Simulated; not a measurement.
# The hydrogen interstitial H_i (8-fold void) in SiO2 (P3_221) at charge +1, part 2 of 2

Wanted: the geometry of H_i (8-fold void) at charge +1 in SiO2 (P3_221), and the states that it brings. We take a cell of 72 host atoms with 1 H put in.

Plane-wave PAW DFT, PBEsol; relaxation and single points of a defect supercell at fixed charge in a uniform background.

So far: The starting structure; Relaxing the atoms, PBEsol.

## Step 2: Relaxing the atoms, PBEsol (continued)

Level of this step: plane-wave PAW DFT, PBEsol; relaxation of all atoms of a defect supercell at fixed charge in a uniform background; PAW set soft_1.

The steps of the relaxation:

| step | energy less that of the first step (eV) | largest force component (eV/Å) |
| --- | --- | --- |
| 1 | 0.0000 | 5.5338 |
| 2 | -2.0115 | 3.6015 |
| 3 | -3.5298 | 0.9786 |
| 4 | -3.9574 | 1.5255 |
| 5 | -4.4721 | 2.0831 |
| 6 | -5.1261 | 2.5946 |
| 7 | -5.8731 | 2.6592 |
| 8 | -6.4688 | 1.9919 |
| 9 | -6.4404 | 5.4898 |
| 10 | -6.7193 | 1.6118 |
| 11 | -6.8794 | 0.1367 |
| 12 | -6.9270 | 0.1525 |
| 13 | -6.9542 | 0.2525 |
| 14 | -6.9672 | 0.2962 |
| 15 | -6.9862 | 0.1203 |
| 16 | -6.9910 | 0.1359 |
| 17 | -6.9921 | 0.0958 |
| 18 | -6.9923 | 0.0512 |
| 19 | -6.9930 | 0.0137 |
| 20 | -6.9930 | 0.0136 |

Relaxation step 9 was tried and not accepted.

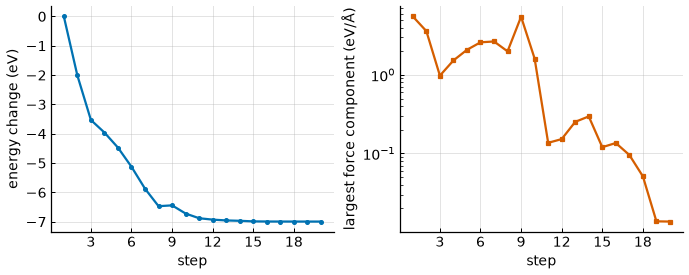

Energy and largest force along the relaxation.

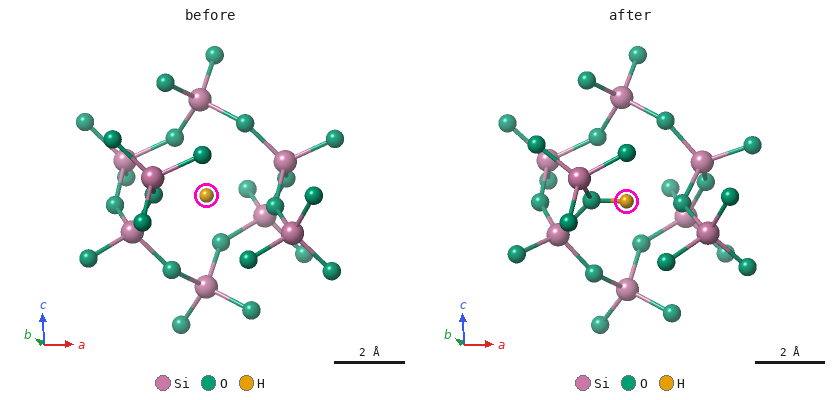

Before and after: the atoms that start within 5 Å of the centre. H73, which moves most, is ringed if it is among them.

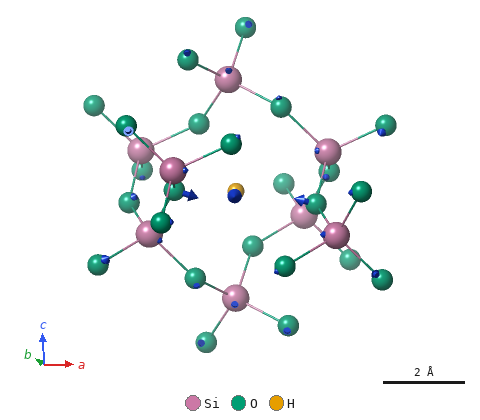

Displacements in the relaxation from the typed sites near the centre, scaled, the mean shift taken out; the longest in the cell stands for 1.51 Å.

The atoms that moved most (Å, from the sites as typed, ahead of the random displacement, the mean shift of all atoms taken out):

| atom | dx | dy | dz | length |
| --- | --- | --- | --- | --- |
| H73 | 0.495 | -1.427 | 0.012 | 1.511 |
| O59 | 0.432 | 0.143 | -0.165 | 0.483 |
| O7 | -0.331 | -0.257 | 0.130 | 0.439 |
| O69 | -0.046 | 0.255 | -0.152 | 0.300 |
| O58 | 0.235 | -0.114 | 0.142 | 0.297 |
| O17 | -0.018 | -0.220 | -0.131 | 0.257 |
| O9 | -0.191 | 0.111 | 0.108 | 0.246 |
| O50 | -0.230 | -0.047 | 0.014 | 0.236 |

The largest force component ends at 0.0136 eV/Å, within the tolerance of 0.02 eV/Å. The energy fell by 6.99 eV, counted from the randomly displaced start.

Neighbours of H73 at the end:

| atom | distance (Å) |
| --- | --- |
| O59 | 1.041 |
| O7 | 1.644 |
| Si65 | 2.347 |
| Si39 | 2.380 |
| O71 | 2.532 |
| O22 | 2.640 |
| O45 | 2.646 |
| Si3 | 2.709 |

Among the atoms that came to bonding distance: O59–H73 1.04 Å (from 2.28).

## Step 3: Single point on the relaxed structure

The relaxed structure is kept and the sampling changed to a 2×2×2 shifted mesh. This run also reports how far each state near the gap is spread.

The sampling is now a 2×2×2 shifted mesh.

File qp1.point/input.yaml:

```yaml
crystal:
  checkpoint: "../qp1.relax.run"
  host: checkpoint
total_charge: 1
basis:
  ecutwfc: 420
  xc_grid: 2
hamiltonian:
  xc: pbesol
  pseudopotentials: { kind: paw, paw: { folder: soft_1 }, xc_functional: pbe }
kpoints:
  mp_grid: { grid: [2, 2, 2], shift: [0.5, 0.5, 0.5] }
scf:
  occupations: { method: fermi_dirac, width: 0.01 }
  max_iter: 60
output:
  forces: true
  eigenvalues: true
  charged_corrections:
    epsilon: [2.49, 2.49, 2.52]
    static_epsilon: [4.63, 4.63, 4.85]
    defect_position: [1.0, 0.173757, 0.416667]
  eigenstates: { localisation: true }
  populations: true
  band_densities: [{ bands: [v1, v1] }, { bands: [c1, c1] }]
  write_density: true
  write_potential: true
  volumetric_format: npy
  elf: true
checkpoint:
  read: "../qp1.relax.run"
  write: "../qp1.point.run"
  compress: false
  write_wavefunctions: false
  write_every: 100000
```

The run is started by

```
> dft run input.yaml --threads 4 --pin off --max-ram 7536MiB --backend cpu --events-out ev --progress --plain --runs-dir out
```

Numbers of over 12 decimals in the logs are rounded to 6 here.

What it wrote:

```text
[...]
crystal.checkpoint: the structure is that of <dir>, a `relax` run, at its step 20: its result, under pbesol at a charge of 1 e; 73 atoms read, 0 with a starting moment; crystal.structure_sha256 for this input is
[...]
Crystal: 73 atoms, lattice volume = 923.038 Å³
Basis set: ecut = 420 eV, 18049 PW (Γ), exchange–correlation on 144×144×150 points (8 copies of the dense FFT grid, shifted against one another)
Bands: 265, of which v1, the nominal top of the filled ones, is band 192 counted from 1 (191 counted from 0)
Symmetry: 1 space group operations
[...]
k-points: 4 of 8 (time reversal used)
[...]
SCF iter   4: F=-41939.197611 eV  HF=-41939.197611 eV  |F-HF|=2.82e-8  |Δ(HF+E_count)|=   1.85e-7  Δρ=2.29e-6  dr2=5.00e-8  ethr=2.60e-11  ⟨swp⟩=11.8  Hψ=9058  notcnv=0
SCF 1 converged in 4 iterations: F = -41939.197611 eV  dr2 = 5.00e-8
[...]
SCF converged after 4 iterations
Free energy (F): -41939.197611 eV
[...]
Internal energy: -41939.197611 eV  (E = F + TS)
E sigma→0 (E₀):  -41939.197611 eV
Fermi energy:    5.287938 eV
[...]
--- Forces (eV/Å), atoms counted from 1 ---
  atom   1  Si    -0.00051994    -0.00409876     0.00209963
  atom   2  Si    -0.00083033    -0.00092043    -0.00013829
  [... 1 atom left out ...]
  atom   4  O     -0.00308650     0.00972100     0.00305644
  [... 2 atoms left out ...]
  atom   7  O      0.00074616     0.00566266     0.00261485
  [... 3 atoms left out ...]
  atom  11  Si    -0.00165799    -0.00279356     0.00173531
  [... 3 atoms left out ...]
  atom  15  O      0.00530217    -0.00114294    -0.00484743
  [... 23 atoms left out ...]
  atom  39  Si    -0.00548995    -0.00271096    -0.00439595
  [... 3 atoms left out ...]
  atom  43  O     -0.00049474     0.00027859     0.00393274
  [... 1 atom left out ...]
  atom  45  O      0.01100536     0.00237729     0.00221117
  [... 7 atoms left out ...]
  atom  53  O     -0.00031639    -0.00198646     0.00100951
  [... 5 atoms left out ...]
  atom  59  O     -0.01221211    -0.01177515     0.00238802
  [... 13 atoms left out ...]
  atom  73  H      0.01387303    -0.00468210    -0.00968464
  max |Σ_I F_I| component: 1.08e-4 eV/Å
[...]
F Makov-Payne    = n/a  (the rows are of the electrons' constant alone; dft place-levels tells what screens the charge)
[...]
--- Band table (eV) ---
[...]
[... further k-points left out ...]
--- Löwdin populations: 73 sites ---
  site symbol       q [e]
     0     Si      2.2914
     1     Si      2.2895
  [... 1 atom left out ...]
     3      O      6.7387
  [... 2 atoms left out ...]
     6      O      6.7307
  [... 3 atoms left out ...]
    10     Si      2.2982
  [... 3 atoms left out ...]
    14      O      6.7405
  [... 23 atoms left out ...]
    38     Si      2.2848
  [... 3 atoms left out ...]
    42      O      6.7275
  [... 1 atom left out ...]
    44      O      6.7340
  [... 7 atoms left out ...]
    52      O      6.7387
  [... 5 atoms left out ...]
    58      O      6.6264
  [... 13 atoms left out ...]
    72      H      0.5863
  spilling = 0.013702 (of n_electrons = 384.000000)
--- Band densities, each state counted as filled ---
  window                                       electrons  max residual (eV)  cut levels
  bands: [v1, v1]                               2.000000             1.7e-9           0
  bands: [c1, c1]                               2.000000             1.0e-4           0
```

It took 92 s on 4 threads of Arm Neoverse V1, shared host; peak memory 4.3 GiB.

Under PBEsol at a 2×2×2 shifted mesh the largest force component on this structure is 0.01 eV/Å.

States next to the filling edge at the first k-point, on the run's own zero (eigenstates.tsv). The participation number counts the atoms that a state is spread over, of 73; bands count from 0.

| spin | band | energy (eV) | occupation | participation | largest share on | share |
| --- | --- | --- | --- | --- | --- | --- |
| both | 186 | 2.139 | 2.00 | 34.0 | O62 | 0.06 |
| both | 187 | 2.190 | 2.00 | 37.5 | O35 | 0.06 |
| both | 188 | 2.217 | 2.00 | 34.5 | O24 | 0.05 |
| both | 189 | 2.257 | 2.00 | 28.1 | O16 | 0.08 |
| both | 190 | 2.281 | 2.00 | 36.8 | O14 | 0.05 |
| both | 191 | 2.294 | 2.00 | 27.5 | O32 | 0.08 |
| both | 192 | 8.652 | 0.00 | 51.3 | O59 | 0.05 |
| both | 193 | 9.265 | 0.00 | 47.8 | O59 | 0.05 |
| both | 194 | 9.463 | 0.00 | 54.3 | O9 | 0.03 |
| both | 195 | 9.632 | 0.00 | 56.5 | O44 | 0.03 |
| both | 196 | 10.038 | 0.00 | 52.9 | O14 | 0.04 |

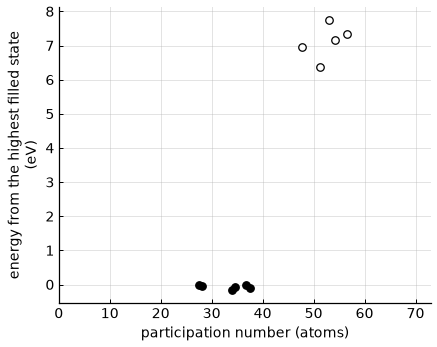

States next to the filling edge at the first k-point: energy against spread. Filled marks are occupied, open marks empty.

Under PBEsol at the first k-point of a 2×2×2 shifted mesh, the highest filled state is spread over 27 of 73 atoms, and the lowest empty one, 6.36 eV above it, is spread over 51 of 73 atoms.

Valence electrons by atom (Löwdin), nearest atoms first, with the excess over far atoms of the same element, which can also hold differences between inequivalent host sites (the log counts sites from 0):

| atom | distance from the centre (Å) | electrons | excess |
| --- | --- | --- | --- |
| H73 | 1.51 | 0.586 | - |
| O7 | 2.00 | 6.731 | -0.005 |
| O59 | 2.01 | 6.626 | -0.109 |
| O53 | 2.34 | 6.739 | 0.003 |
| O4 | 2.35 | 6.739 | 0.003 |
| Si11 | 2.37 | 2.298 | 0.009 |
| Si39 | 2.42 | 2.285 | -0.004 |
| O15 | 2.46 | 6.740 | 0.005 |

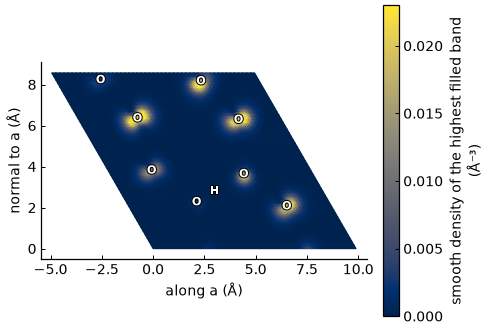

Smooth density of the highest filled band in the ab plane at fractional z = 0.417, through the centre, with atoms of O and H within 0.45 Å of it.

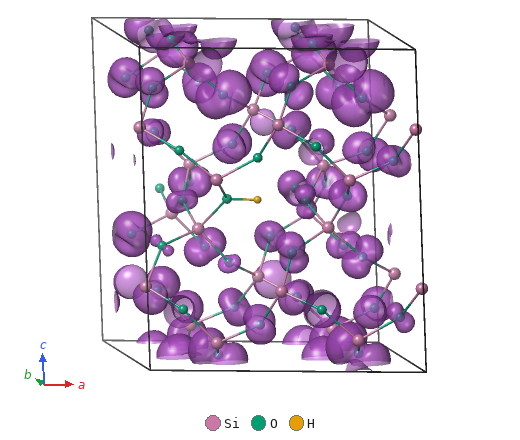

Surface of smooth density of the highest filled band = 0.0075 Å⁻³, which holds about 70 % of the integral of its size.

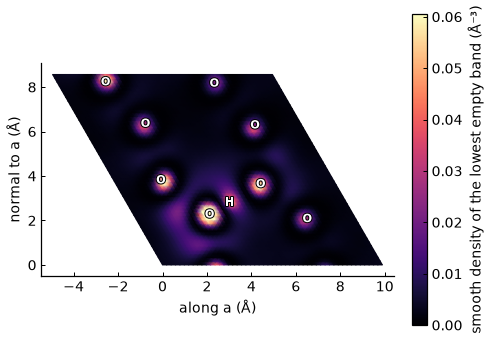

Smooth density of the lowest empty band in the ab plane at fractional z = 0.417, through the centre, with atoms of O and H within 0.45 Å of it.

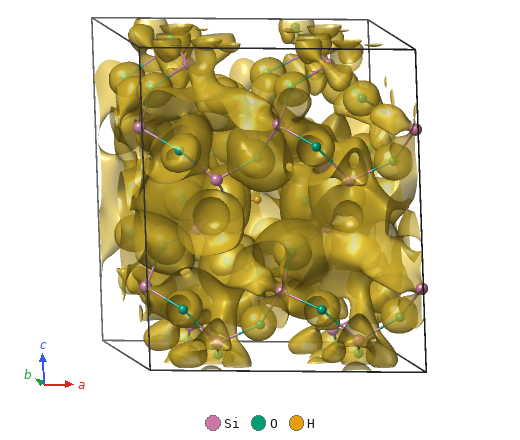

Surface of smooth density of the lowest empty band = 0.0019 Å⁻³, which holds about 70 % of the integral of its size.

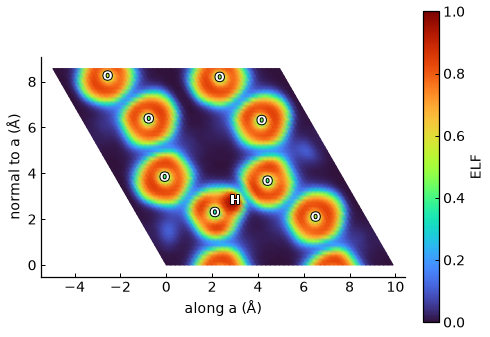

ELF in the ab plane at fractional z = 0.417, through the centre, with atoms of O and H within 0.45 Å of it. It is the smooth field of the valence electrons, not physical close to the nuclei.

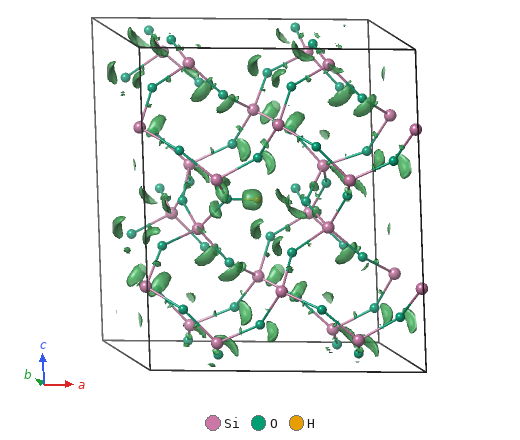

Surface of ELF = 0.85.

## Step 4: Summary of results

```yaml
charge: +1
total_moment: none, the run has no spin polarisation
energy_gained_in_the_first_finished_relaxation_of_this_state_as_set_up: 6.99 eV, from the start as set up
largest_displacement_from_the_places_given_at_the_start: 1.51 Å
neighbours_of_h73: O 1.04, O 1.64, Si 2.35, Si 2.38, O 2.53, O 2.64, O 2.65 Å
highest_filled_state_at_the_first_k_point: spread over 27 of 73 atoms
lowest_empty_state_at_the_first_k_point: 6.36 eV above it, spread over 51 of 73 atoms
```

In words: At charge +1 the cell relaxes by 6.99 eV from its start (a figure that depends in part on that start) in its first finished relaxation; after the last one (PBEsol) atoms stand up to 1.51 Å from the places given at the start; at the first k-point the highest filled state is spread over 27 of 73 atoms and the lowest empty one lies 6.36 eV above it. The energy fell by 6.993 eV from the randomly displaced start; against the sites as typed, H73 ends farthest off, by 1.51 Å, once the mean shift is taken out. H73 ends 1.51 Å from where it was put, so the defect's name tells the start alone. Atoms in the farther half of the cell moved by 0.11 Å (median): the host may distort by itself, the coarse k-points may move its atoms, or the cell is too small for the defect's strain, so these moves and energies may not be those of an isolated defect. What this leaves open: PBEsol makes the gap too small and tends to spread out bound carriers.

[Logs are printed without paths, hosts, clocks, repeated set-up lines and the standing remarks that a program may print on its own settings, such as how far it seeks lower states.]

[Hosts, paths, dates, database ids (printed as entryN), source tags and the programs' standing remarks are cut or masked in the printed files.]

[A defect's name tells the site on which it was built; relaxed atoms can leave that site.]

[For some hosts the program warned that the k-mesh of the response run may be too coarse for force constants and the static dielectric constant; such warnings are not shown here.]
